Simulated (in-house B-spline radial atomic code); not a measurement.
**K³⁺: highest level by several methods**

In exact Kohn-Sham theory the highest occupied level equals minus the energy to remove an electron. How near do common methods come for K³⁺?

Program: in-house B-spline radial atomic code version 1. Level of theory: Dirac-Coulomb, several functionals; spherical all-electron atom at the radial basis limit. These are calculated values, not measurements, unless marked.

## (1) The system

| Property | Result |
| --- | --- |
| element | potassium (Z = 19) |
| charge | +3 |
| electrons | 16 |
| configuration | [Ne] 3s2 3p4 |
| nucleus | Fermi, rms radius 3.435 fm |

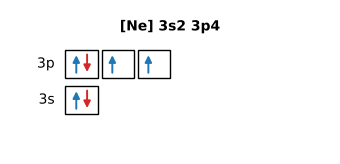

Outer shells as boxes.

The boxes only draw the filling; these runs are spin-restricted and spherical.

## (2) BLYP, a GGA

Settings of the run:

```ini
Z = 19
electrons = 16.0
configuration = [Ne] 3s2 3p4
hamiltonian = dirac
method = b88,lyp
spin_polarised = False
nucleus = fermi
rms_radius = 3.4349
mass_number = 39
atomic_mass = 38.96370648482
speed_of_light = 137.035999084
```

From the run's result record (rounded, not every field):

```text
{
  "status": "converged",
  "scf [iteration, energy, orbital gradient]": [
    [1, -596.543992878, 0.296],
    [2, -598.767191874, 0.145],
    [3, -599.220703405, 0.0378],
    [4, -599.262666026, 0.0116],
    [5, -599.265622137, 0.00527],
    [6, -599.266383665, 0.000283],
    [7, -599.266385446, 2.34e-05],
    [8, -599.266385459, 2.39e-07]
  ],
  "energy [hartree]": {"total": -599.266385459, "kinetic": 603.524143763, "nuclear": -1403.19302698, "coulomb": 232.803846198, "xc": -32.4013484448},
  "breit [hartree]": {"gaunt": 0.1731786, "retardation": -0.01370237, "frequency_dependence": -0.0001951977},
  "qed [hartree]": {"self_energy": 0.1135497, "uehling": -0.008122882, "wichmann_kroll": 2.704556e-05},
  "recoil [hartree]": 0.00685708,
  "total_with_corrections [hartree]": -598.994793492,
  "orbitals [hartree, bohr; first row names the columns]": [
    ["name", "occ", "eps", "<r>", "<r^2>", "<1/r>", "r_max", "density_at_nucleus", "small_component", "breit_shift", "self_energy", "hyperfine_A/g_I (MHz)"],
    ["1s1/2", 2.0, -131.10381, 0.08104, 0.0088347, 18.718, 0.053012, 2360.9, 0.0045993, 0.11199, 0.051388, 1709700.0],
    ["2s1/2", 2.0, -14.54446, 0.38724, 0.1778, 3.8092, 0.31799, 195.71, 0.00075689, 0.0093791, 0.0045152, 141140.0],
    ["2p1/2", 2.0, -11.936877, 0.34822, 0.15043, 3.7328, 0.26079, 0.51704, 0.00073656, 0.013939, -9.7179e-05, 40270.0],
    ["2p3/2", 4.0, -11.829991, 0.35068, 0.15242, 3.6974, 0.26275, "-", 0.00073041, 0.010202, 0.00016005, 7785.9],
    ["3s1/2", 2.0, -2.6529824, 1.2008, 1.6553, 1.1649, 1.0494, 26.416, 0.00015399, 0.0012561, 0.00062385, 19042.0],
    ["3p1/2", 1.3333, -2.0157871, 1.2908, 1.9433, 1.0577, 1.0985, 0.065005, 0.00013208, 0.0015515, -7.1121e-06, 4614.2],
    ["3p3/2", 2.6667, -2.003591, 1.297, 1.9617, 1.0511, 1.1039, "-", 0.00013112, 0.0011026, 2.2392e-05, 893.0]
  ],
  "sum_r [bohr^k]": {"-1": 73.85231, "1": 10.61724, "2": 12.41673},
  "density_at_nucleus [bohr^-3]": 5167.082
}
```

Wall time 0.39 s (1 thread, shared host).

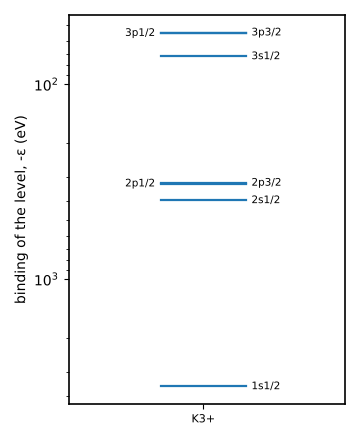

Orbital energies of this run on a logarithmic scale.

## (3) PBE, a GGA

Settings: those of step 2 with these lines changed.

```diff
@@ -4,3 +4,3 @@
 hamiltonian = dirac
-method = b88,lyp
+method = pbe,pbe
 spin_polarised = False
```

Main fields:

```text
{
  "status": "converged",
  "iterations": 8,
  "energy [hartree]": {"total": -599.033598352, "kinetic": 603.277373079, "nuclear": -1402.90194746, "coulomb": 232.757005757, "xc": -32.1660297266},
  "breit [hartree]": {"gaunt": 0.17303, "retardation": -0.01367503, "frequency_dependence": -0.0001947584},
  "qed [hartree]": {"self_energy": 0.1135098, "uehling": -0.00812012, "wichmann_kroll": 2.70367e-05},
  "recoil [hartree]": 0.006856427,
  "total_with_corrections [hartree]": -598.76216506,
  "orbitals [hartree, bohr; first row names the columns]": [
    ["name", "occ", "eps", "<r>"],
    ["1s1/2", 2.0, -131.03978, 0.081043],
    ["2s1/2", 2.0, -14.547062, 0.38697],
    ["2p1/2", 2.0, -11.931536, 0.34816],
    ["2p3/2", 4.0, -11.824838, 0.35061],
    ["3s1/2", 2.0, -2.6604638, 1.2011],
    ["3p1/2", 1.3333, -2.0211479, 1.2898],
    ["3p3/2", 2.6667, -2.0090817, 1.2959]
  ],
  "sum_r [bohr^k]": {"-1": 73.83699, "1": 10.61234, "2": 12.38679}
}
```

Wall time 0.44 s (1 thread, shared host).

## (4) relativistic LDA

Settings: those of step 3 with these lines changed.

```diff
@@ -4,3 +4,3 @@
 hamiltonian = dirac
-method = pbe,pbe
+method = lda_x_rel,vwn
 spin_polarised = False
```

Main fields:

```text
{
  "status": "converged",
  "iterations": 8,
  "energy [hartree]": {"total": -597.14657904, "kinetic": 600.267188329, "nuclear": -1399.63941675, "coulomb": 232.442551789, "xc": -30.2169024081},
  "qed [hartree]": {"self_energy": 0.1124601, "uehling": -0.008044301, "wichmann_kroll": 2.678793e-05},
  "recoil [hartree]": 0.006829074,
  "orbitals [hartree, bohr; first row names the columns]": [
    ["name", "occ", "eps", "<r>"],
    ["1s1/2", 2.0, -130.39349, 0.08133],
    ["2s1/2", 2.0, -14.4862, 0.38866],
    ["2p1/2", 2.0, -11.92123, 0.34891],
    ["2p3/2", 4.0, -11.815076, 0.35137],
    ["3s1/2", 2.0, -2.6534958, 1.2027],
    ["3p1/2", 1.3333, -2.0233649, 1.2891],
    ["3p3/2", 2.6667, -2.0111027, 1.2952]
  ],
  "sum_r [bohr^k]": {"-1": 73.66528, "1": 10.62142, "2": 12.4065}
}
```

Wall time 0.71 s (1 thread, shared host).

## (5) Results

| method | rung | total energy (hartree) | −ε highest (eV) | −ε less tabulated (eV) |
| --- | --- | --- | --- | --- |
| relativistic LDA | LDA | -597.1466 | 54.725 (3p3/2) | -6.192 |
| BLYP | GGA | -599.2664 | 54.520 (3p3/2) | -6.397 |
| PBE | GGA | -599.0336 | 54.670 (3p3/2) | -6.247 |

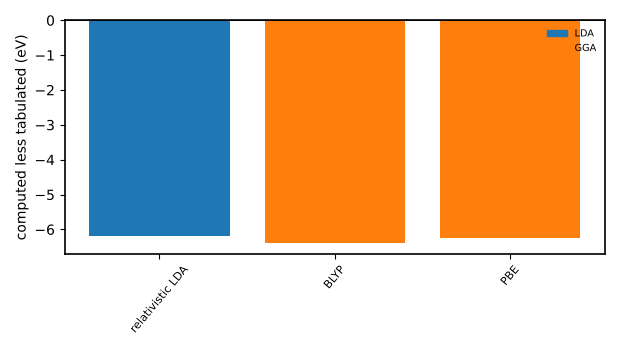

Error of each method against the tabulated value; one colour a rung.

What this shows: Against the tabulated ionisation energy, 60.917 ± 0.019 eV (semi-empirical; NIST Atomic Spectra Database), the best here is relativistic LDA (-6.192 eV) and the worst BLYP (-6.397 eV, or 11 %). PBE is off by -6.247 eV. Open shells are averaged (over orientations, and over spins where the run is restricted), while tables refer to the lowest levels. Every semilocal functional puts the level too high: its potential dies off too fast far from the nucleus, because each electron partly repels itself. A difference of total energies usually does far better than −ε.

Cost against accuracy (CPU time on one thread of a shared host; * marks runs that also wrote radial tables):

| method | CPU time | miss (eV) |
| --- | --- | --- |
| BLYP | 0.39 s | -6.397 |
| PBE | 0.44 s | -6.247 |
| relativistic LDA | 0.7 s | -6.192 |
